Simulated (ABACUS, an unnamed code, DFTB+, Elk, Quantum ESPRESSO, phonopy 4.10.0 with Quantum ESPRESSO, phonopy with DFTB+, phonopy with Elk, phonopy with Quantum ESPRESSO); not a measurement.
# Sn (Fd-3m): zone-centre modes from displaced atoms, part 2 of 3

Wanted: relaxed cell and Γ modes of Sn (Fd-3m), from more than one program.

unnamed code; DFT PBE, scalar-relativistic, plane waves, PAW (first level; the others are named where they enter).

So far. Step 4 (Relaxing the cell and atoms): Little changed from the start: no atom moved by 0.005 Å and no cell edge by 0.1 %. Step 5 (Tight relaxation): The pressure is down to 0.004 GPa, small enough for phonons.

The database entry behind the starting cell differs from later determinations by our own check (about 0.3 % short, nanocrystals), so it need not match the best structure at ambient conditions.

## Step 6: Reference phonons by linear response

Linear response needs no supercell and no finite shift, so it serves as the reference.

input.yaml reads:

```yaml
crystal:
  lattice:
    - [-3.3278355024, 0.0, 3.3278355024]
    - [0.0, 3.3278355024, 3.3278355024]
    - [-3.3278355024, 3.3278355024, 0.0]
  atoms:
    - { symbol: Sn, position: [0.5, 0.5, 0.5] }
    - { symbol: Sn, position: [0.25, 0.25, 0.25] }
kpoints:
  mp_grid: { grid: [12, 12, 12] }
hamiltonian:
  xc: pbe
scf:
  occupations: { method: fermi_dirac, width: 0.1 }
output:
  eigenvalues: true
phonons:
  method: dfpt
```

On the command line:

```console
dft run input.yaml --threads 2 --pin off --max-ram 5120MiB --backend cpu --events-out ev --progress --plain --runs-dir out
```

Numbers of over 12 decimals in the logs are rounded to 6 here.

Log:

```text
zone centre: on kpoints.mp_grid the ground state, and the responses unless they are solved on pairs of k-points, stand on 163 of the mesh's 1728 k-points, reduced under 8 symmetry operations, with k and −k counted as one. Each operation leaves every solved displacement unchanged or reverses it
[...]
Crystal: 2 atoms, lattice volume = 73.708 Å³
Basis set: ecut = 420 eV, 1459 PW (Γ), exchange–correlation on 64×64×64 points (8 copies of the dense FFT grid, shifted against one another)
Bands: 18, of which v1, the nominal top of the filled ones, is band 14 counted from 1 (13 counted from 0)
Symmetry: 48 space group operations
k-points: 163 of 1728 (irreducible under 8 space group operations, time reversal used)
[...]
SCF iter   1: F=—  HF=-12048.428946 eV  |F-HF|=—  |Δ(HF+E_count)|=         —  Δρ=8.47e-4  dr2=1.07e-3  ethr=1.77e-3  ⟨swp⟩=6.0  Hψ=15245  notcnv=0
[...]
SCF iter  10: F=-12048.428193 eV  HF=-12048.428193 eV  |F-HF|=1.82e-12  |Δ(HF+E_count)|=  1.27e-11  Δρ=1.65e-8  dr2=1.95e-13  ethr=1.00e-12  ⟨swp⟩=6.3  Hψ=13484  notcnv=0
SCF 1 converged in 10 iterations: F = -12048.428193 eV  dr2 = 1.95e-13
[...]
DFPT response loops at Γ: preconditioner auto → Kerker (q_TF=auto, 2.322 Å⁻¹) (partly filled bands, converged f_vac=0.111); β = 1.00, the filter's whole step (`scf.mixing.beta` (0.50) is not read by the response loops under this deck's `scf.mixing.preconditioner`; to damp them name `kerker` or `kerker_dos`, under which they read `scf.mixing.beta`, and type it under 1.00, their step now; both keys bind the ground state too); Broyden in place of MSR1
SCF converged after 10 iterations
Free energy (F): -12048.428193 eV
[...]
Internal energy: -12048.421718 eV  (E = F + TS)
E sigma→0 (E₀):  -12048.424955 eV
Entropy (-TS):   -0.006475 eV (-3.237 meV/atom)
Fermi energy:    6.909834 eV
[...]
--- Band table (eV; the first three rows and the last of 163) ---
  k-point 0: bands = [... 10 lower, -3.2169, 5.7530, 6.9881, 6.9881, 6.9881, 9.0497, 9.0497, 9.0497]
  k-point 1: bands = [... 10 lower, -3.1547, 5.1051, 6.8634, 6.8634, 7.2504, 9.2128, 9.2128, 9.2911]
  k-point 2: bands = [... 10 lower, -2.9709, 4.0137, 6.5924, 6.5924, 7.2847, 9.5665, 9.5665, 10.0571]
  k-point 162: bands = [... 10 lower, -0.3661, -0.3661, 4.6774, 4.6774, 7.8031, 7.8031, 14.1521, 14.1521]
--- Phonons (Γ-DFPT): 1 representative perturbation + reference, on 163 of 1728 k-points (Σ response iterations 3) ---
  k mesh reduced under 8 symmetry operations, with k and −k counted as one. Each operation leaves every solved displacement unchanged or reverses it
  ASR residual: 3.000e-5 → 0.000e0 eV/Å²; symmetrization residual: 2.395e-12 eV/Å²
  ASR residual per site (eV/Å²): 3.00e-5 3.00e-5
  Γ frequencies (cm⁻¹): 0.00 0.00 0.00 172.97 172.97 172.97
  non-analytic LO–TO correction: not included (Born effective charges unavailable; polar crystals: no LO–TO splitting at Γ)
```

Run time: 29 s. Hardware: 2 threads of AMD EPYC 7R43, shared host; peak memory 0.94 GiB; 55 s of CPU time.

Worked out from the results:

* sum-rule residual before enforcement: 3.00e-5 eV/Å²
* highest optical zone-centre mode (no LO-TO term): 173.0 cm⁻¹
* lowest optical zone-centre mode: 173.0 cm⁻¹

No LO-TO term; unit eigenvectors of the mass-weighted matrix. Modes at Γ:

```csv
mode,frequency (cm⁻¹),symmetry
1,0.0,T1u
2,0.0,T1u
3,0.0,T1u
4,173.0,T2g
5,173.0,T2g
6,173.0,T2g
```

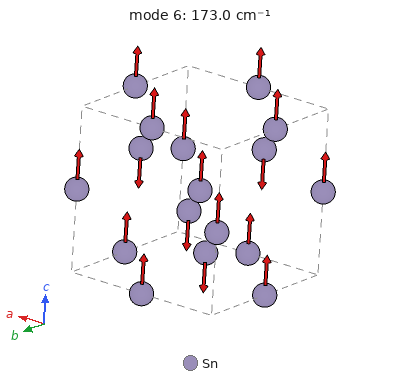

Displacement patterns of mode 6 at Γ; arrows are exaggerated. Some periodic images of atoms are drawn too.

The lowest optical mode at Γ lies at 173 cm⁻¹.

## Step 7: The level's own cell, Quantum ESPRESSO PBE

A level has its own equilibrium cell, which is sought here; levels that aren't relaxed below take the first one's cell. Plane waves with GBRV ultrasoft potentials: the basis doesn't move with the atoms and converges with the cutoff.

This step: DFT PBE, plane waves, GBRV ultrasoft pseudopotentials (Quantum ESPRESSO 7.5).

relax.py reads:

```python
import os
import numpy as np
from ase.io import read, write
from ase.calculators.espresso import Espresso, EspressoProfile
from ase.constraints import FixSymmetry
from ase.optimize import BFGS
from ase.filters import FrechetCellFilter

def calculator(label):
    return Espresso(profile=EspressoProfile(command='mpirun -n 2 pw.x -nk 2', pseudo_dir=os.path.abspath('pseudo')), directory=label,
                    pseudopotentials={'Sn': 'Sn.upf'}, kpts=(12, 12, 12),
                    input_data=dict(ecutwfc=54.0, ecutrho=324.0, occupations='smearing', smearing='fd', degauss=0.00735, conv_thr=1e-10,
                                    mixing_beta=0.7, electron_maxstep=200, tprnfor=True, tstress=True))

atoms = read('POSCAR')
atoms.set_constraint(FixSymmetry(atoms, symprec=1e-3))
atoms.calc = calculator('relax')
opt = BFGS(FrechetCellFilter(atoms), trajectory='relax.traj')
if not opt.run(fmax=0.002, steps=80):
    raise RuntimeError('relaxation not converged')
print('cell', atoms.cell.cellpar().round(4), 'volume per atom', round(atoms.get_volume() / len(atoms), 4))
```

POSCAR reads:

```
Sn
 1.0000000000000000
    -3.3278355024071997    0.0000000000000000    3.3278355024071997
    -0.0000000000000000    3.3278355024071997    3.3278355024071997
    -3.3278355024071997    3.3278355024071997   -0.0000000000000000
 Sn 
   2
Direct
  0.5000000000000000  0.5000000000000000  0.5000000000000000
  0.2500000000000000  0.2500000000000000  0.2500000000000000
```

On the command line:

```console
python relax.py
```

Log:

```text
[clock times left out]
Step          Energy          fmax
BFGS:    0    -4333.354465        0.257134
BFGS:    1    -4333.354444        0.210627
BFGS:    2    -4333.347301        0.001050
cell [ 4.6587  4.6587  4.6587 60.     60.     60.    ] volume per atom 35.7483
```

The steps of the relaxation:

```csv
step,energy less that of the first step (eV),volume (Å³)
1,0.0000,73.71
2,0.0000,73.30
3,0.0072,71.50
```

```csv
"conventional cell, symmetrised",before,after,change
a (Å),6.656,6.588,-1.0 %
b (Å),6.656,6.588,-1.0 %
c (Å),6.656,6.588,-1.0 %
volume (Å³/atom),36.85,35.75,-3.0 %
```

Final coordinates:

```xyz
2
Lattice="-3.2942 0.0000 3.2942 0.0000 3.2942 3.2942 -3.2942 3.2942 0.0000" Properties=species:S:1:pos:R:3 pbc="T T T"
Sn   -3.2942    3.2942    3.2942
Sn   -1.6471    1.6471    1.6471
```

Numbers from this step:

```yaml
volume_per_atom: 35.75 Å³
```

Its volume is 3.0 % below that of the first level. The energy was lower at 73.7 Å³ than at the end (71.5 Å³): at this cutoff Pulay stress pulls the cell too small.

## Step 8: Forces on displaced atoms, Quantum ESPRESSO PBE (own cell)

At the zone centre all cells move alike, so single atoms of the unit cell are moved, by 0.02 Å along the few directions that symmetry leaves unlike.

forces.py reads:

```python
import os
import numpy as np
from ase.io import read, write
from ase.calculators.espresso import Espresso, EspressoProfile
from glob import glob

def calculator(label):
    return Espresso(profile=EspressoProfile(command='mpirun -n 2 pw.x -nk 2', pseudo_dir=os.path.abspath('pseudo')), directory=label,
                    pseudopotentials={'Sn': 'Sn.upf'}, kpts=(12, 12, 12),
                    input_data=dict(ecutwfc=40.0, ecutrho=240.0, occupations='smearing', smearing='fd', degauss=0.00735, conv_thr=1e-10,
                                    mixing_beta=0.7, electron_maxstep=200, tprnfor=True, tstress=False))

forces = []
for name in sorted(glob('POSCAR-*')):
    atoms = read(name, format='vasp')
    atoms.calc = calculator(name.replace('POSCAR', 'disp'))
    forces.append(atoms.get_forces())
    print(name, 'energy', round(atoms.get_potential_energy(), 6), 'eV  largest force', round(float(abs(forces[-1]).max()), 5), 'eV/A', flush=True)
np.save('forces.npy', np.array(forces))
```

POSCAR reads:

```
Sn
 1.0000000000000000
    -3.2942126000000003    0.0000000000000000    3.2942125999999998
     0.0000000000000000    3.2942125999999976    3.2942125999999994
    -3.2942126000000003    3.2942125999999980    0.0000000000000000
 Sn 
   2
Direct
  0.5000000000000001  0.5000000000000000  0.4999999999999999
  0.2500000000000001  0.2500000000000000  0.2500000000000000
```

displace.py reads:

```python
import phonopy
from phonopy.interface.calculator import read_crystal_structure, write_supercells_with_displacements

cell, info = read_crystal_structure('POSCAR', interface_mode='vasp')
ph = phonopy.Phonopy(cell, supercell_matrix=[1, 1, 1], primitive_matrix='P')
ph.generate_displacements(distance=0.02)
write_supercells_with_displacements('vasp', ph.supercell, ph.supercells_with_displacements)
ph.save('phonopy_disp.yaml')
print(len(ph.supercells_with_displacements), 'displaced supercells of', len(ph.supercell), 'atoms')
```

On the command line:

```console
python displace.py
python forces.py
```

Log:

```text
POSCAR-001 energy -4333.100308 eV  largest force 0.10041 eV/A
```

The largest force component is 0.10 eV/Å. The forces are taken at 40 Ry, well under the cutoff of the relaxation, so they carry a larger basis error.

## Step 9: From forces to phonons, Quantum ESPRESSO PBE (own cell)

Forces over shifts give the constants, symmetry fills in the rest, and the drift of the forces is removed so that the acoustic modes vanish at Γ.

phonons.py reads:

```python
import numpy as np
import phonopy

ph = phonopy.load('phonopy_disp.yaml', produce_fc=False, is_nac=False)
f = np.load('forces.npy')
ph.forces = f - f.mean(axis=1, keepdims=True)
ph.produce_force_constants()
ph.symmetrize_force_constants()
ph.run_qpoints([[0, 0, 0]])
print('THz', np.round(ph.qpoints.frequencies[0], 3))
ph.set_irreps([0, 0, 0], degeneracy_tolerance=0.05)
ph.show_irreps()
```

On the command line:

```console
python phonons.py
```

Log:

```text
THz [-0.     0.     0.     5.407  5.407  5.407]

-------------------------------
  Irreducible representations
-------------------------------
q-point: [0. 0. 0.]
Point group: m-3m
Point group at q-point: m-3m

Original rotation matrices:

     1         2         3         4         5         6
 --------  --------  --------  --------  --------  --------
  1  0  0   1  1  1   0  1  0   0  0 -1   0  0  1  -1  0  0
  0  1  0   0  0 -1   1  0  0   1  1  1  -1 -1 -1   0 -1  0
  0  0  1  -1  0  0  -1 -1 -1   0 -1  0   1  0  0   1  1  1

     7         8         9        10        11        12
 --------  --------  --------  --------  --------  --------
 -1 -1 -1   0 -1  0   0  0  1  -1  0  0  -1 -1 -1   0 -1  0
  0  0  1  -1  0  0   0  1  0   0  0 -1   1  0  0   1  1  1
  0  1  0   0  0 -1  -1 -1 -1   0 -1  0   0  0  1  -1  0  0

    13        14        15        16        17        18
 --------  --------  --------  --------  --------  --------
  1  0  0   1  1  1   0  1  0   0  0 -1  -1 -1 -1   0 -1  0
 -1 -1 -1   0 -1  0   0  0  1  -1  0  0   0  1  0   0  0 -1
  0  1  0   0  0 -1   1  0  0   1  1  1   1  0  0   1  1  1

    19        20        21        22        23        24
 --------  --------  --------  --------  --------  --------
  0  0  1  -1  0  0   0  1  0   0  0 -1   1  0  0   1  1  1
  1  0  0   1  1  1  -1 -1 -1   0 -1  0   0  0  1  -1  0  0
  0  1  0   0  0 -1   0  0  1  -1  0  0  -1 -1 -1   0 -1  0

    25        26        27        28        29        30
 --------  --------  --------  --------  --------  --------
 -1  0  0  -1 -1 -1   0 -1  0   0  0  1   0  0 -1   1  0  0
  0 -1  0   0  0  1  -1  0  0  -1 -1 -1   1  1  1   0  1  0
  0  0 -1   1  0  0   1  1  1   0  1  0  -1  0  0  -1 -1 -1

    31        32        33        34        35        36
 --------  --------  --------  --------  --------  --------
  1  1  1   0  1  0   0  0 -1   1  0  0   1  1  1   0  1  0
[...]
37        38        39        40        41        42
 --------  --------  --------  --------  --------  --------
[...]
43        44        45        46        47        48
 --------  --------  --------  --------  --------  --------
[...]
Transformation matrix:

-0.500  0.000 -0.500
 0.000  0.500  0.500
 0.500  0.500  0.000

Rotation matrices after transformation matrix:

     E        C4       C4^2       C4       C4^2       C2
 --------  --------  --------  --------  --------  --------
[...]
C4^2       C2        C3        C2        C3        C4
 --------  --------  --------  --------  --------  --------
[...]
C3        C2        C3        C4        C3        C4
 --------  --------  --------  --------  --------  --------
[...]
C3        C2        C3        C2        C3        C4
 --------  --------  --------  --------  --------  --------
[...]
i        S4        sgh       S4        sgh       sgd
 --------  --------  --------  --------  --------  --------
[...]
sgh       sgd       S6        sgd       S6        S4
 --------  --------  --------  --------  --------  --------
[...]
0 -1  0  -1  0  0  -1  0  0   0  1  0   1  0  0   0 -1  0
  0  0  1   0  0  1   0 -1  0  -1  0  0   0  1  0   1  0  0

    S6        sgd       S6        S4        S6        S4
 --------  --------  --------  --------  --------  --------
  0  0  1   0  0  1   0  0  1   0  0  1   0 -1  0  -1  0  0
 -1  0  0   0  1  0   1  0  0   0 -1  0   0  0 -1   0  0 -1
  0  1  0   1  0  0   0 -1  0  -1  0  0  -1  0  0   0  1  0

    S6        sgd       S6        sgd       S6        S4
 --------  --------  --------  --------  --------  --------
  0  1  0   1  0  0   0  1  0   1  0  0   0 -1  0  -1  0  0
  0  0 -1   0  0 -1   0  0  1   0  0  1   0  0  1   0  0  1
  1  0  0   0 -1  0  -1  0  0   0  1  0   1  0  0   0 -1  0

Character table:

  1 (  -0.000): T1u
    ( 3,   0.0) ( 1,   0.0) ( 1, 180.0) ( 1,   0.0) ( 1, 180.0) ( 1, 180.0)
    ( 1, 180.0) ( 1, 180.0) ( 0,   0.0) ( 1, 180.0) ( 0,   0.0) ( 1,   0.0)
    ( 0,   0.0) ( 1, 180.0) ( 0,   0.0) ( 1,   0.0) ( 0,   0.0) ( 1,   0.0)
    ( 0,   0.0) ( 1, 180.0) ( 0,   0.0) ( 1, 180.0) ( 0,   0.0) ( 1,   0.0)
    ( 3, 180.0) ( 1, 180.0) ( 1,   0.0) ( 1, 180.0) ( 1,   0.0) ( 1,   0.0)
    ( 1,   0.0) ( 1,   0.0) ( 0,   0.0) ( 1,   0.0) ( 0,   0.0) ( 1, 180.0)
    ( 0,   0.0) ( 1,   0.0) ( 0,   0.0) ( 1, 180.0) ( 0,   0.0) ( 1, 180.0)
    ( 0,   0.0) ( 1,   0.0) ( 0,   0.0) ( 1,   0.0) ( 0,   0.0) ( 1, 180.0)

  4 (   5.407): T2g
    ( 3,   0.0) ( 1, 180.0) ( 1, 180.0) ( 1, 180.0) ( 1, 180.0) ( 1,   0.0)
    ( 1, 180.0) ( 1,   0.0) ( 0,   0.0) ( 1,   0.0) ( 0,   0.0) ( 1, 180.0)
    ( 0,   0.0) ( 1,   0.0) ( 0,   0.0) ( 1, 180.0) ( 0,   0.0) ( 1, 180.0)
    ( 0,   0.0) ( 1,   0.0) ( 0,   0.0) ( 1,   0.0) ( 0,   0.0) ( 1, 180.0)
    ( 3,   0.0) ( 1, 180.0) ( 1, 180.0) ( 1, 180.0) ( 1, 180.0) ( 1,   0.0)
    ( 1, 180.0) ( 1,   0.0) ( 0,   0.0) ( 1,   0.0) ( 0,   0.0) ( 1, 180.0)
    ( 0,   0.0) ( 1,   0.0) ( 0,   0.0) ( 1, 180.0) ( 0,   0.0) ( 1, 180.0)
    ( 0,   0.0) ( 1,   0.0) ( 0,   0.0) ( 1,   0.0) ( 0,   0.0) ( 1, 180.0)
```

Worked out from the results:

```
highest optical zone-centre mode (no LO-TO term) : 180.4 cm⁻¹
lowest optical zone-centre mode                  : 180.4 cm⁻¹
```

No LO-TO term; unit eigenvectors of the mass-weighted matrix. Modes at Γ:

```csv
mode,frequency (cm⁻¹),symmetry
1,0.0,T1u
2,0.0,T1u
3,0.0,T1u
4,180.4,T2g
5,180.4,T2g
6,180.4,T2g
```

The highest optical mode goes from 173 cm⁻¹ in the first level to 180 cm⁻¹, in a cell 3.0 % smaller, which alone would push it that way.

## Step 10: The two compared: unnamed-code PBE and Quantum ESPRESSO PBE GBRV ultrasoft 40 (own cell)

Both runs label their modes, so like is set beside like.

Numbers from this step:

```
root-mean-square difference : 7.4 cm⁻¹
largest difference          : 7.4 cm⁻¹
```

Optical modes, paired by symmetry label. Frequencies side by side, by row:

```csv
q (reciprocal lattice),mode,unnamed-code PBE (cm⁻¹),Quantum ESPRESSO PBE GBRV ultrasoft 40 (own cell) (cm⁻¹)
0 0 0,4,173,180.4
0 0 0,5,173,180.4
0 0 0,6,173,180.4
```

The largest difference on the solved modes is 7.4 cm⁻¹, 4.3 % of the first level's highest frequency, on a mode that goes from 173 to 180 cm⁻¹.

## Step 11: Forces on displaced atoms, ABACUS PBE

Plane waves with PseudoDojo NC potentials: the basis doesn't move with the atoms and converges with the cutoff.

This step: DFT PBE, scalar-relativistic, plane waves, PseudoDojo norm-conserving pseudopotentials (ABACUS 3.10.1).

forces.py reads:

```python
import os
import numpy as np
from ase.io import read, write
import re
import subprocess
from ase.calculators.calculator import Calculator, all_changes
from ase.data import atomic_masses, atomic_numbers
from ase.units import Bohr, GPa
from glob import glob

INPUT = """INPUT_PARAMETERS
calculation scf
basis_type pw
dft_functional pbe
ecutwfc 64.0
pseudo_dir ../pseudo
smearing_method fd
smearing_sigma 0.00735
scf_thr 1e-10
scf_nmax 200
mixing_type broyden
mixing_beta 0.5
symmetry 1
cal_force 1
cal_stress 0
"""
KPT = "K_POINTS\n0\nGamma\n12 12 12 0 0 0\n"


class Abacus(Calculator):
    implemented_properties = ['energy', 'free_energy', 'forces', 'stress']

    def calculate(self, atoms=None, properties=None, system_changes=all_changes):
        super().calculate(atoms, properties, system_changes)
        a, d = self.atoms, self.directory
        elements = list(dict.fromkeys(a.symbols))
        stru = 'ATOMIC_SPECIES\n' + ''.join(f'{e} {atomic_masses[atomic_numbers[e]]:.4f} {e}.upf\n' for e in elements)
        stru += f'\nLATTICE_CONSTANT\n{1 / Bohr:.10f}\n\nLATTICE_VECTORS\n' + ''.join('%.10f %.10f %.10f\n' % tuple(v) for v in a.cell)
        stru += '\nATOMIC_POSITIONS\nDirect\n'
        for e in elements:
            x = a.get_scaled_positions(wrap=False)[a.symbols == e]
            stru += f'\n{e}\n0.0\n{len(x)}\n' + ''.join('%.10f %.10f %.10f 1 1 1\n' % tuple(v) for v in x)
        os.makedirs(d, exist_ok=True)
        for name, text in (('INPUT', INPUT), ('KPT', KPT), ('STRU', stru)):
            open(f'{d}/{name}', 'w').write(text)
        subprocess.run('abacus > abacus.out', shell=True, cwd=d, check=True)
        log = open(f'{d}/OUT.ABACUS/running_scf.log').read()
        if 'convergence has not been achieved' in log:
            raise RuntimeError('SCF not converged')
        rows = lambda head, n, k: np.array([l.split()[-3:] for l in log.split(head)[-1].split('\n') if len(l.split()) == k and re.search(r'\d\.\d', l)][:n], float)
        self.results['energy'] = self.results['free_energy'] = float(re.findall(r'!FINAL_ETOT_IS\s+(\S+)', log)[-1])
        self.results['forces'] = rows('TOTAL-FORCE (eV/Angstrom)', len(a), 4)
        if 'TOTAL-STRESS' in log:
            self.results['stress'] = -rows('TOTAL-STRESS (KBAR)', 3, 3).flat[[0, 4, 8, 5, 2, 1]] * 0.1 * GPa


def calculator(label):
    return Abacus(directory=label)

forces = []
for name in sorted(glob('POSCAR-*')):
    atoms = read(name, format='vasp')
    atoms.calc = calculator(name.replace('POSCAR', 'disp'))
    forces.append(atoms.get_forces())
    print(name, 'energy', round(atoms.get_potential_energy(), 6), 'eV  largest force', round(float(abs(forces[-1]).max()), 5), 'eV/A', flush=True)
np.save('forces.npy', np.array(forces))
```

POSCAR reads:

```
Sn
 1.0000000000000000
    -3.3278355024071997    0.0000000000000000    3.3278355024071997
    -0.0000000000000000    3.3278355024071997    3.3278355024071997
    -3.3278355024071997    3.3278355024071997   -0.0000000000000000
 Sn 
   2
Direct
  0.5000000000000000  0.5000000000000000  0.5000000000000000
  0.2500000000000000  0.2500000000000000  0.2500000000000000
```

displace.py is that of step 8.

On the command line:

```console
python displace.py
OMP_NUM_THREADS=2 python forces.py
```

Log:

```text
Info: Local MPI proc number: 1,OpenMP thread number: 2,Total thread number: 2,Local thread limit: 256
```

The run was cut off at its time limit.

The time allotted to this level ran out, so this level gives no phonons.

(Continued in part 3 of 3.)

[Host names and launcher messages were left out of these logs when they were recorded.]

[Logs are printed without paths, hosts, clocks, repeated set-up lines and the standing remarks that a program may print on its own settings, such as how far it seeks lower states.]

[Hosts, paths, dates, database ids (printed as entryN), source tags and the programs' standing remarks are cut or masked in the printed files.]
